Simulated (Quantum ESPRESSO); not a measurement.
# Infrared spectrum of Ca₂Si from first principles

Ca₂Si, cubic, space group Fm3̄m (No. 225), with a = 7.001 Å. Zone-centre modes computed with LDA in Quantum ESPRESSO (a plane-wave cutoff of 680 eV and 8 × 8 × 8 k-points), at the computed lattice constants. Each line is drawn with a width of 8 cm⁻¹, chosen for the plot; the lines are those of transverse modes, and the longitudinal ones of polar modes lie higher.

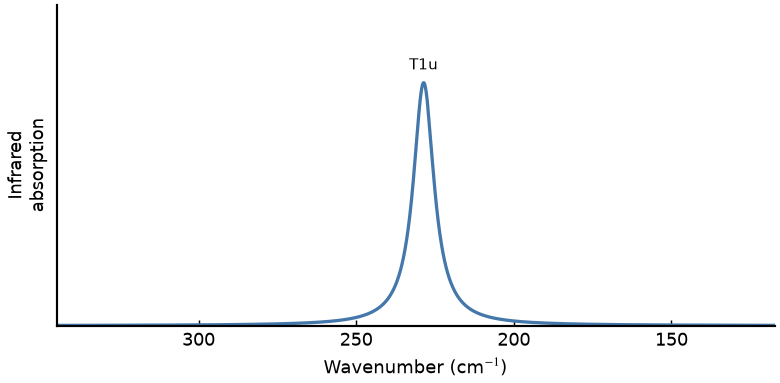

## Exercises

1. At which wavenumber is the strongest infrared line?
2. How many lines does the infrared spectrum show, counting those above 3 % of the strongest?

## Answers

1. 228.6 cm⁻¹.
2. One, although there are 6 optical modes at the zone centre.

```
frequency (cm⁻¹)  modes  symmetry  infrared (strongest = 100)
           195.5      3       T2g                           0
           228.6      3       T1u                         100
```

Whether Ca₂Si takes this structure at room conditions isn't tested here.

Measured cost of this study's runs, whether or not they are used above (LDA, Ca2Si, 3 atoms, k-mesh 8×8×8, cutoff 50 Ry), on shared hosts:

| program | run | hardware | wall time |
| --- | --- | --- | --- |
| Quantum ESPRESSO's pw.x | SCF | 4 MPI ranks of Intel Xeon Platinum 8488C (Sapphire Rapids) | 14 s |
| Quantum ESPRESSO's ph.x | phonons by linear response | 4 MPI ranks of Intel Xeon Platinum 8488C (Sapphire Rapids) | 4.9 min |
| Quantum ESPRESSO's dynmat.x | zone-centre modes, IR and Raman | 1 thread of Intel Xeon Platinum 8488C (Sapphire Rapids) | 0.67 s |

Each time is that of one step. Some steps read the files of earlier runs, which need not all be listed here.

[This study's Quantum ESPRESSO runs used version 7.5.]
